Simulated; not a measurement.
# Be2C (Fm-3m): the host for defect calculations, part 2 of 2

Aim: the runs on the perfect crystal Be2C (Fm-3m) that a defect calculation needs first.

Plane-wave PAW DFT, LDA; relaxation of the host's cell and atoms; PAW set soft_1 (the session's first sound run).

So far. Step 3 (Dielectric tensors of the host): The electronic dielectric tensor is isotropic, 6.91. The static dielectric tensor is isotropic, 13.69.

**5. Self-consistent run**

This step: plane-wave PAW DFT, LDA; single point of the defect-free supercell, a test of its k-points; PAW set soft_1.

System of this step: Be2C (Fm-3m). Symmetry: Fm-3m, No. 225, cubic system. Conventional cell: a = 4.268 Å, b = 4.268 Å, c = 4.268 Å, α = 90.00°, β = 90.00°, γ = 90.00°. Be has 4 C at 1.85 Å nearest. C has 8 Be at 1.85 Å nearest. Farther neighbours are not listed.

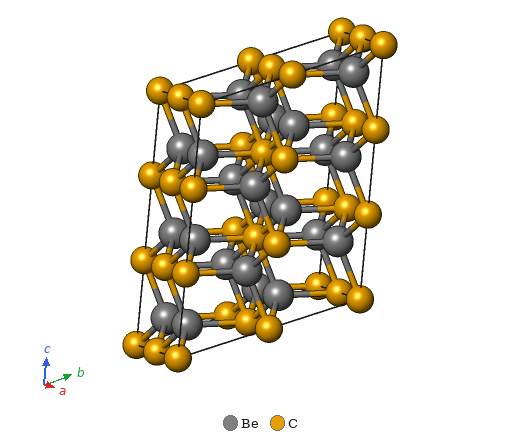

The cell of this step (beryllium grey, carbon orange). Some periodic images of atoms are drawn too.

Input file pristine.sampling/input.yaml:

```yaml
crystal:
  lattice:
    - [0.0, 4.26772068, 4.26772068]
    - [4.26772068, 0.0, 4.26772068]
    - [6.40158102, 6.40158102, 0.0]
  atoms:
    - { symbol: Be, position: [0.375, 0.375, 0.25] }
    - { symbol: Be, position: [0.125, 0.125, 0.0833333333] }
    - { symbol: C, position: [0.0, 0.0, 0.0] }
    - { symbol: Be, position: [0.375, 0.375, 0.5833333333] }
    - { symbol: Be, position: [0.125, 0.125, 0.4166666667] }
    - { symbol: C, position: [0.0, 0.0, 0.3333333333] }
    - { symbol: Be, position: [0.375, 0.375, 0.9166666667] }
    - { symbol: Be, position: [0.125, 0.125, 0.75] }
    - { symbol: C, position: [0.0, 0.0, 0.6666666667] }
    - { symbol: Be, position: [0.375, 0.875, 0.25] }
    - { symbol: Be, position: [0.125, 0.625, 0.0833333333] }
    - { symbol: C, position: [0.0, 0.5, 0.0] }
    - { symbol: Be, position: [0.375, 0.875, 0.5833333333] }
    - { symbol: Be, position: [0.125, 0.625, 0.4166666667] }
    - { symbol: C, position: [0.0, 0.5, 0.3333333333] }
    - { symbol: Be, position: [0.375, 0.875, 0.9166666667] }
    - { symbol: Be, position: [0.125, 0.625, 0.75] }
    - { symbol: C, position: [0.0, 0.5, 0.6666666667] }
    - { symbol: Be, position: [0.875, 0.375, 0.25] }
    - { symbol: Be, position: [0.625, 0.125, 0.0833333333] }
    - { symbol: C, position: [0.5, 0.0, 0.0] }
    - { symbol: Be, position: [0.875, 0.375, 0.5833333333] }
    - { symbol: Be, position: [0.625, 0.125, 0.4166666667] }
    - { symbol: C, position: [0.5, 0.0, 0.3333333333] }
    - { symbol: Be, position: [0.875, 0.375, 0.9166666667] }
    - { symbol: Be, position: [0.625, 0.125, 0.75] }
    - { symbol: C, position: [0.5, 0.0, 0.6666666667] }
    - { symbol: Be, position: [0.875, 0.875, 0.25] }
    - { symbol: Be, position: [0.625, 0.625, 0.0833333333] }
    - { symbol: C, position: [0.5, 0.5, 0.0] }
    - { symbol: Be, position: [0.875, 0.875, 0.5833333333] }
    - { symbol: Be, position: [0.625, 0.625, 0.4166666667] }
    - { symbol: C, position: [0.5, 0.5, 0.3333333333] }
    - { symbol: Be, position: [0.875, 0.875, 0.9166666667] }
    - { symbol: Be, position: [0.625, 0.625, 0.75] }
    - { symbol: C, position: [0.5, 0.5, 0.6666666667] }
basis:
  ecutwfc: 420
  xc_grid: 2
hamiltonian:
  xc: lda
  pseudopotentials: { kind: paw, paw: { folder: soft_1 }, xc_functional: pbe }
kpoints:
  mp_grid: { grid: [1, 1, 1], shift: [0.25, 0.25, 0.25] }
scf:
  occupations: { method: fermi_dirac, width: 0.01 }
  max_iter: 80
```

On the command line:

```console
$ dft run input.yaml --threads 4 --pin off --max-ram 15073MiB --backend cpu --events-out ev --progress --plain --runs-dir out
```

Numbers of over 12 decimals in the logs are rounded to 6 here.

Output:

```text
[...]
Crystal: 36 atoms, lattice volume = 233.190 Å³
Basis set: ecut = 420 eV, 4543 PW (Γ), exchange–correlation on 90×90×128 points (8 copies of the dense FFT grid, shifted against one another)
Bands: 84, of which v1, the nominal top of the filled ones, is band 48 counted from 1 (47 counted from 0)
Symmetry: 48 space group operations
[...]
k-points: 1
[...]
SCF iter   1: F=—  HF=-5049.967648 eV  |F-HF|=—  |Δ(HF+E_count)|=         —  Δρ=1.02e-1  dr2=3.17e1  ethr=3.10e-3  ⟨swp⟩=7.0  Hψ=488  notcnv=0  defer=3
[...]
SCF iter   5: F=—  HF=-5039.854093 eV  |F-HF|=—  |Δ(HF+E_count)|=   1.51e-4  Δρ=1.91e-4  dr2=5.75e-5  ethr=1.74e-6  ⟨swp⟩=2.0  Hψ=108  notcnv=0  defer=1
automatic band count: iteration 5 solves 55 bands in place of 84: the levels show a gap, and the empty bands left out lie too high to hold charge; the band table lists the bands solved (type scf.n_extra_bands for more)
SCF iter   6: F=—  HF=-5039.854120 eV  |F-HF|=—  |Δ(HF+E_count)|=   2.78e-5  Δρ=1.91e-5  dr2=8.36e-7  ethr=5.99e-8  ⟨swp⟩=2.0  Hψ=103  notcnv=0  defer=1
SCF iter   7: F=-5039.854120 eV  HF=-5039.854120 eV  |F-HF|=1.10e-9  |Δ(HF+E_count)|=   1.65e-7  Δρ=1.70e-6  dr2=5.69e-9  ethr=2.43e-10  ⟨swp⟩=2.0  Hψ=107  notcnv=0
SCF 1 converged in 7 iterations: F = -5039.854120 eV  dr2 = 5.69e-9
[...]
SCF converged after 7 iterations
Free energy (F): -5039.854120 eV
[...]
Internal energy: -5039.854120 eV  (E = F + TS)
E sigma→0 (E₀):  -5039.854120 eV
Fermi energy:    10.741040 eV
[...]
```

Wall time 0.61 s (4 threads of Arm Neoverse V2, shared host); peak memory 0.39 GiB; 1.8 s of CPU time.

This step gave:

| Property | Result |
| --- | --- |
| energy over dense mesh | 0.1247 eV/atom |

**6. Defect free supercell relaxed from its symmetric sites**

This cell, the one that will hold the defects, is built from the relaxed host. Its coarser k-points can move the atoms a little, so it is relaxed from the symmetric sites, as the reference for the test of stability.

This step: plane-wave PAW DFT, LDA; relaxation of the defect-free supercell from its symmetric sites; PAW set soft_1.

pristine.symmetric/input.yaml, as its differences from pristine.sampling/input.yaml of step 5:

```diff
@@ -49,3 +49,3 @@
 kpoints:
-  mp_grid: { grid: [1, 1, 1], shift: [0.25, 0.25, 0.25] }
+  mp_grid: { grid: [2, 2, 2], shift: [0.5, 0.5, 0.5] }
 scf:
@@ -53 +53,12 @@
   max_iter: 80
+output:
+  forces: true
+relax:
+  f_tol: 0.01
+  max_steps: 60
+  escape_saddle: false
+checkpoint:
+  write: "../pristine.symmetric.run"
+  compress: false
+  write_wavefunctions: false
+  write_every: 100000
```

Output:

```text
[...]
Crystal: 36 atoms, lattice volume = 233.190 Å³
Basis set: ecut = 420 eV, 4543 PW (Γ), exchange–correlation on 90×90×128 points (8 copies of the dense FFT grid, shifted against one another)
Bands: 84, of which v1, the nominal top of the filled ones, is band 48 counted from 1 (47 counted from 0)
Symmetry: 48 space group operations
[...]
k-points: 3 of 8
[...]
SCF iter   1: F=—  HF=-5053.632944 eV  |F-HF|=—  |Δ(HF+E_count)|=         —  Δρ=9.74e-2  dr2=2.88e1  ethr=3.10e-3  ⟨swp⟩=7.0  Hψ=1443  notcnv=0  defer=17
[...]
SCF iter   6: F=-5044.511629 eV  HF=-5044.511629 eV  |F-HF|=2.73e-7  |Δ(HF+E_count)|=   7.49e-6  Δρ=1.69e-5  dr2=6.25e-7  ethr=2.60e-9  ⟨swp⟩=4.0  Hψ=671  notcnv=0
SCF 1 converged in 6 iterations: F = -5044.511629 eV  dr2 = 6.25e-7
[...]
relax step   1: F+E_penalty+E_count = -5044.51162893 eV  Δ(F+E_penalty+E_count) = +0.000e0 eV  max|allowed force component| = 8.975e-3 eV/Å  Δτ_max = 0.0000 Å  (6 SCF iters, dr2 threshold 2.50e-6 eV, accepted)
[...]
SCF iter   3: F=-5044.511629 eV  HF=-5044.511629 eV  |F-HF|=1.65e-9  |Δ(HF+E_count)|=   9.61e-9  Δρ=2.19e-6  dr2=8.38e-9  ethr=1.04e-10  ⟨swp⟩=3.0  Hψ=551  notcnv=0
SCF 2 converged in 3 iterations: F = -5044.511629 eV  dr2 = 8.38e-9
relax step   2: F+E_penalty+E_count = -5044.51162909 eV  Δ(F+E_penalty+E_count) = -1.597e-7 eV  max|allowed force component| = 8.973e-3 eV/Å  Δτ_max = 0.0000 Å  (3 SCF iters, accepted)
SCF converged after 3 iterations
Free energy (F): -5044.511629 eV
[...]
Internal energy: -5044.511629 eV  (E = F + TS)
E sigma→0 (E₀):  -5044.511629 eV
Fermi energy:    10.692920 eV
[...]
--- Forces (eV/Å), atoms counted from 1 ---
  atom   1  Be    -0.00897305    -0.00897305    -0.00883869
  atom   2  Be     0.00897305     0.00897305     0.00883869
  atom   3  C      0.00000000    -0.00000000     0.00000000
  atom   4  Be    -0.00897305    -0.00897305    -0.00883869
  atom   5  Be     0.00897305     0.00897305     0.00883869
  atom   6  C      0.00000000    -0.00000000     0.00000000
  atom   7  Be    -0.00897305    -0.00897305    -0.00883869
  atom   8  Be     0.00897305     0.00897305     0.00883869
  atom   9  C     -0.00000000     0.00000000    -0.00000000
  atom  10  Be    -0.00897305    -0.00897305    -0.00883869
  atom  11  Be     0.00897305     0.00897305     0.00883869
  atom  12  C      0.00000000    -0.00000000     0.00000000
  atom  13  Be    -0.00897305    -0.00897305    -0.00883869
  atom  14  Be     0.00897305     0.00897305     0.00883869
  atom  15  C      0.00000000     0.00000000     0.00000000
  atom  16  Be    -0.00897305    -0.00897305    -0.00883869
  atom  17  Be     0.00897305     0.00897305     0.00883869
  atom  18  C     -0.00000000     0.00000000    -0.00000000
  atom  19  Be    -0.00897305    -0.00897305    -0.00883869
  atom  20  Be     0.00897305     0.00897305     0.00883869
  atom  21  C     -0.00000000     0.00000000     0.00000000
  atom  22  Be    -0.00897305    -0.00897305    -0.00883869
  atom  23  Be     0.00897305     0.00897305     0.00883869
  atom  24  C     -0.00000000     0.00000000     0.00000000
  atom  25  Be    -0.00897305    -0.00897305    -0.00883869
  atom  26  Be     0.00897305     0.00897305     0.00883869
  atom  27  C      0.00000000    -0.00000000     0.00000000
  atom  28  Be    -0.00897305    -0.00897305    -0.00883869
  atom  29  Be     0.00897305     0.00897305     0.00883869
  atom  30  C     -0.00000000     0.00000000     0.00000000
  atom  31  Be    -0.00897305    -0.00897305    -0.00883869
  atom  32  Be     0.00897305     0.00897305     0.00883869
  atom  33  C     -0.00000000     0.00000000     0.00000000
  atom  34  Be    -0.00897305    -0.00897305    -0.00883869
  atom  35  Be     0.00897305     0.00897305     0.00883869
  atom  36  C      0.00000000     0.00000000    -0.00000000
  max |Σ_I F_I| component: 4.51e-17 eV/Å
--- Relaxed structure (2 steps of the walk, 2 accepted, 0 SCFs on fresh bases) ---
  F+E_penalty+E_count = -5044.51162909 eV   max|allowed force component| = 8.973e-3 eV/Å
  atoms:
    - { symbol: Be, position: [0.375, 0.375, 0.250000] }
    - { symbol: Be, position: [0.125, 0.125, 0.083333] }
    - { symbol: C, position: [0.0, 0.0, 0.0] }
    - { symbol: Be, position: [0.375, 0.375, 0.583333] }
    - { symbol: Be, position: [0.125, 0.125, 0.416667] }
    - { symbol: C, position: [0.0, 0.0, 0.333333] }
    - { symbol: Be, position: [0.375, 0.375, 0.916667] }
    - { symbol: Be, position: [0.125, 0.125, 0.75] }
    - { symbol: C, position: [0.0, 0.0, 0.666667] }
    - { symbol: Be, position: [0.375, 0.875, 0.25] }
    - { symbol: Be, position: [0.125, 0.625, 0.083333] }
    - { symbol: C, position: [0.0, 0.5, 0.0] }
    - { symbol: Be, position: [0.375, 0.875, 0.583333] }
    - { symbol: Be, position: [0.125000, 0.625, 0.416667] }
    - { symbol: C, position: [0.0, 0.5, 0.333333] }
    - { symbol: Be, position: [0.375000, 0.875000, 0.916667] }
    - { symbol: Be, position: [0.125, 0.625, 0.75] }
    - { symbol: C, position: [0.0, 0.5, 0.666667] }
    - { symbol: Be, position: [0.875, 0.375, 0.25] }
    - { symbol: Be, position: [0.625, 0.125, 0.083333] }
    - { symbol: C, position: [0.5, 0.0, 0.0] }
    - { symbol: Be, position: [0.875, 0.375, 0.583333] }
    - { symbol: Be, position: [0.625, 0.125000, 0.416667] }
    - { symbol: C, position: [0.5, 0.0, 0.333333] }
    - { symbol: Be, position: [0.875000, 0.375000, 0.916667] }
    - { symbol: Be, position: [0.625, 0.125, 0.75] }
    - { symbol: C, position: [0.5, 0.0, 0.666667] }
    - { symbol: Be, position: [0.875, 0.875, 0.25] }
    - { symbol: Be, position: [0.625, 0.625, 0.083333] }
    - { symbol: C, position: [0.5, 0.5, 0.0] }
    - { symbol: Be, position: [0.875, 0.875, 0.583333] }
    - { symbol: Be, position: [0.625, 0.625, 0.416667] }
    - { symbol: C, position: [0.5, 0.5, 0.333333] }
    - { symbol: Be, position: [0.875, 0.875, 0.916667] }
    - { symbol: Be, position: [0.625, 0.625, 0.75] }
    - { symbol: C, position: [0.5, 0.5, 0.666667] }
```

The job ended after 2.3 s (4 threads; peak memory 0.62 GiB; 6.7 s of CPU time).

No atom moved by 0.005 Å in the relaxation.

**7. Defect free supercell relaxed from displaced atoms**

This step: plane-wave PAW DFT, LDA; relaxation of the defect-free supercell from random displacements, a test of the host's stability; PAW set soft_1.

pristine.rattled/input.yaml, as its differences from pristine.symmetric/input.yaml of step 6:

```diff
@@ -57,6 +57,6 @@
   f_tol: 0.01
-  max_steps: 60
-  escape_saddle: false
+  max_steps: 120
+  random_displacement: { amplitude: 0.08, seed: 7177 }
 checkpoint:
-  write: "../pristine.symmetric.run"
+  write: "../pristine.rattled.run"
   compress: false
```

Output:

```text
[...]
Crystal: 36 atoms, lattice volume = 233.190 Å³
Basis set: ecut = 420 eV, 4543 PW (Γ), exchange–correlation on 90×90×128 points (8 copies of the dense FFT grid, shifted against one another)
Bands: 84, of which v1, the nominal top of the filled ones, is band 48 counted from 1 (47 counted from 0)
Symmetry: 1 space group operations
k-points: 4 of 8 (time reversal used)
[...]
SCF iter   1: F=—  HF=-5052.540174 eV  |F-HF|=—  |Δ(HF+E_count)|=         —  Δρ=1.00e-1  dr2=3.07e1  ethr=3.10e-3  ⟨swp⟩=7.0  Hψ=1949  notcnv=0  defer=46
[...]
SCF iter   7: F=-5042.789016 eV  HF=-5042.789016 eV  |F-HF|=1.37e-7  |Δ(HF+E_count)|=   2.31e-7  Δρ=1.39e-5  dr2=3.58e-7  ethr=2.60e-9  ⟨swp⟩=4.0  Hψ=886  notcnv=0
SCF 1 converged in 7 iterations: F = -5042.789016 eV  dr2 = 3.58e-7
[...]
relax step   1: F+E_penalty+E_count = -5042.78901613 eV  Δ(F+E_penalty+E_count) = +0.000e0 eV  max|allowed force component| = 1.792e0 eV/Å  Δτ_max = 0.0000 Å  (7 SCF iters, dr2 threshold 2.50e-6 eV, accepted)
[...]
relax step   2: F+E_penalty+E_count = -5043.88493473 eV  Δ(F+E_penalty+E_count) = -1.096e0 eV  max|allowed force component| = 1.021e0 eV/Å  Δτ_max = 0.0493 Å  (5 SCF iters, dr2 threshold 1.00e-4 eV, accepted)
relax step   3: F+E_penalty+E_count = -5044.51154463 eV  Δ(F+E_penalty+E_count) = -6.266e-1 eV  max|allowed force component| = 1.939e-2 eV/Å  Δτ_max = 0.0661 Å  (5 SCF iters, dr2 threshold 6.51e-5 eV, accepted)
relax step   4: F+E_penalty+E_count = -5044.51154522 eV  Δ(F+E_penalty+E_count) = -5.864e-7 eV  max|allowed force component| = 1.939e-2 eV/Å  Δτ_max = 0.0000 Å  (3 SCF iters, accepted)
relax step   5: F+E_penalty+E_count = -5044.51099709 eV  Δ(F+E_penalty+E_count) = +5.481e-4 eV  max|allowed force component| = 3.406e-2 eV/Å  Δτ_max = 0.0039 Å  (5 SCF iters, rejected (line search))
SCF iter   1: F=—  HF=-5044.511930 eV  |F-HF|=—  |Δ(HF+E_count)|=         —  Δρ=3.16e-4  dr2=2.54e-4  ethr=2.73e-6  ⟨swp⟩=3.0  Hψ=698  notcnv=0  defer=127
[...]
SCF iter   4: F=-5044.511785 eV  HF=-5044.511785 eV  |F-HF|=1.24e-8  |Δ(HF+E_count)|=   5.91e-8  Δρ=3.53e-6  dr2=2.29e-8  ethr=1.04e-10  ⟨swp⟩=4.0  Hψ=871  notcnv=0
SCF 6 converged in 4 iterations: F = -5044.511785 eV  dr2 = 2.29e-8
relax step   6: F+E_penalty+E_count = -5044.51178466 eV  Δ(F+E_penalty+E_count) = -2.394e-4 eV  max|allowed force component| = 4.498e-3 eV/Å  Δτ_max = 0.0019 Å  (4 SCF iters, accepted)
SCF converged after 4 iterations
Free energy (F): -5044.511785 eV
[...]
Internal energy: -5044.511785 eV  (E = F + TS)
E sigma→0 (E₀):  -5044.511785 eV
Fermi energy:    10.691359 eV
[...]
--- Forces (eV/Å), atoms counted from 1 ---
  atom   1  Be    -0.00113350     0.00071492     0.00046556
  atom   2  Be    -0.00139919     0.00117049    -0.00236470
  atom   3  C      0.00110494     0.00290541    -0.00029598
  atom   4  Be     0.00049431    -0.00162392    -0.00015371
  atom   5  Be    -0.00174458     0.00092732    -0.00303017
  atom   6  C     -0.00043470    -0.00081802     0.00387424
  atom   7  Be    -0.00023295     0.00046232    -0.00079270
  atom   8  Be     0.00149950    -0.00100619     0.00029265
  atom   9  C     -0.00443973     0.00163706     0.00404706
  atom  10  Be    -0.00291325    -0.00201756     0.00073598
  atom  11  Be     0.00245502    -0.00077365    -0.00068507
  atom  12  C      0.00144664     0.00318853     0.00188480
  atom  13  Be    -0.00007371     0.00240462    -0.00138482
  atom  14  Be    -0.00064804     0.00017615     0.00178247
  atom  15  C     -0.00121678    -0.00247400     0.00445659
  atom  16  Be    -0.00011117    -0.00043361    -0.00255936
  atom  17  Be    -0.00312162     0.00070613     0.00044775
  atom  18  C      0.00007913     0.00055315     0.00410682
  atom  19  Be    -0.00183127     0.00156464    -0.00145475
  atom  20  Be    -0.00235733    -0.00237095     0.00171520
  atom  21  C      0.00276319     0.00301965    -0.00037329
  atom  22  Be     0.00068213    -0.00129586    -0.00184440
  atom  23  Be    -0.00143283     0.00410110     0.00268537
  atom  24  C      0.00249277    -0.00266394    -0.00208216
  atom  25  Be    -0.00259170     0.00107913     0.00085742
  atom  26  Be     0.00351746    -0.00288340    -0.00347472
  atom  27  C     -0.00100828    -0.00154881    -0.00081680
  atom  28  Be    -0.00037620     0.00319037    -0.00030963
  atom  29  Be     0.00246964    -0.00166205    -0.00212706
  atom  30  C      0.00301669     0.00071736    -0.00254818
  atom  31  Be    -0.00104720    -0.00009002     0.00003508
  atom  32  Be    -0.00043707     0.00015379    -0.00276127
  atom  33  C      0.00449849    -0.00304678     0.00049494
  atom  34  Be     0.00207591    -0.00070922    -0.00047663
  atom  35  Be    -0.00251751     0.00000676     0.00041379
  atom  36  C      0.00248152    -0.00326195     0.00124987
  max |Σ_I F_I| component: 1.02e-5 eV/Å
--- Relaxed structure (6 steps of the walk, 5 accepted, 0 SCFs on fresh bases) ---
  F+E_penalty+E_count = -5044.51178466 eV   max|allowed force component| = 4.498e-3 eV/Å
  atoms:
    - { symbol: Be, position: [0.377640, 0.374223, 0.249509] }
    - { symbol: Be, position: [0.127780, 0.124349, 0.082922] }
    - { symbol: C, position: [0.002714, -0.000756, -0.000451] }
    - { symbol: Be, position: [0.377687, 0.374161, 0.582874] }
    - { symbol: Be, position: [0.127758, 0.124363, 0.416255] }
    - { symbol: C, position: [0.002691, -0.000780, 0.332914] }
    - { symbol: Be, position: [0.377687, 0.374178, 0.916156] }
    - { symbol: Be, position: [0.127804, 0.124275, 0.749615] }
    - { symbol: C, position: [0.002686, -0.000758, 0.666246] }
    - { symbol: Be, position: [0.377626, 0.874158, 0.249563] }
    - { symbol: Be, position: [0.127837, 0.624286, 0.082906] }
    - { symbol: C, position: [0.002706, 0.499238, -0.000452] }
    - { symbol: Be, position: [0.377638, 0.874203, 0.582833] }
    - { symbol: Be, position: [0.127751, 0.624290, 0.416295] }
    - { symbol: C, position: [0.002712, 0.499213, 0.332917] }
    - { symbol: Be, position: [0.377693, 0.874230, 0.916175] }
    - { symbol: Be, position: [0.127737, 0.624319, 0.749614] }
    - { symbol: C, position: [0.002692, 0.499219, 0.666247] }
    - { symbol: Be, position: [0.877631, 0.374213, 0.249521] }
    - { symbol: Be, position: [0.627750, 0.124281, 0.082966] }
    - { symbol: C, position: [0.502726, -0.000758, -0.000456] }
    - { symbol: Be, position: [0.877692, 0.374185, 0.582865] }
    - { symbol: Be, position: [0.627706, 0.124328, 0.416270] }
    - { symbol: C, position: [0.502741, -0.000770, 0.332887] }
    - { symbol: Be, position: [0.877603, 0.374188, 0.916193] }
    - { symbol: Be, position: [0.627897, 0.124283, 0.749570] }
    - { symbol: C, position: [0.502722, -0.000753, 0.666232] }
    - { symbol: Be, position: [0.877661, 0.874216, 0.249487] }
    - { symbol: Be, position: [0.627830, 0.624302, 0.082915] }
    - { symbol: C, position: [0.502734, 0.499247, -0.000460] }
    - { symbol: Be, position: [0.877639, 0.874190, 0.582849] }
    - { symbol: Be, position: [0.627817, 0.624313, 0.416266] }
    - { symbol: C, position: [0.502750, 0.499202, 0.332893] }
    - { symbol: Be, position: [0.877687, 0.874167, 0.916185] }
    - { symbol: Be, position: [0.627736, 0.624340, 0.749613] }
    - { symbol: C, position: [0.502744, 0.499217, 0.666229] }
```

Wall time 9.2 s (4 threads); peak memory 0.62 GiB.

Step by step:

```csv
step,energy less that of the first step (eV),largest force component (eV/Å)
1,0.0000,1.7919
2,-1.0959,1.0209
3,-1.7225,0.0194
4,-1.7225,0.0194
5,-1.7220,0.0341
6,-1.7228,0.0045
```

Relaxation step 5 was tried and not accepted.

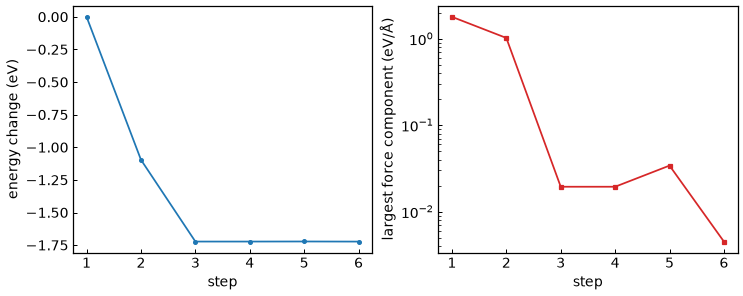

Energy and largest force along the relaxation.

The relaxation ends 48 meV an atom lower than the displaced start, with a largest force component of 0.0045 eV/Å.

**8. Summary of results**

```
primitive cell vectors, lengths                                      : 3.018, 3.018, 3.018 Å
electronic dielectric constant                                       : 6.91
static dielectric constant                                           : 13.69
gap on the k-mesh of the response run (PBEsol)                       : 1.09 eV
supercell relaxed in its symmetry less the displaced and relaxed one : 0.000 eV
energy an atom at one point at (¼, ¼, ¼) less that on the dense mesh : 0.125 eV
```

**Reading.** Step 7: The energy fell by 1.723 eV from the randomly displaced start; the atoms end within 0.005 Å of the sites as typed, once the mean shift is taken out. The displaced cell ends within 0.01 eV of the symmetric one relaxed in its symmetry, so no lower structure shows in this supercell. The k-mesh can miss the band edges, so this gap is an upper bound at this level. All at zero temperature.

[Logs are printed without paths, hosts, clocks, repeated set-up lines and the standing remarks that a program may print on its own settings, such as how far it seeks lower states.]

[Hosts, paths, dates, database ids (printed as entryN), source tags and the programs' standing remarks are cut or masked in the printed files.]

[Runs of the host that timed out are not shown.]

[For some hosts the program warned that the k-mesh of the response run may be too coarse for force constants and the static dielectric constant; such warnings are not always shown.]
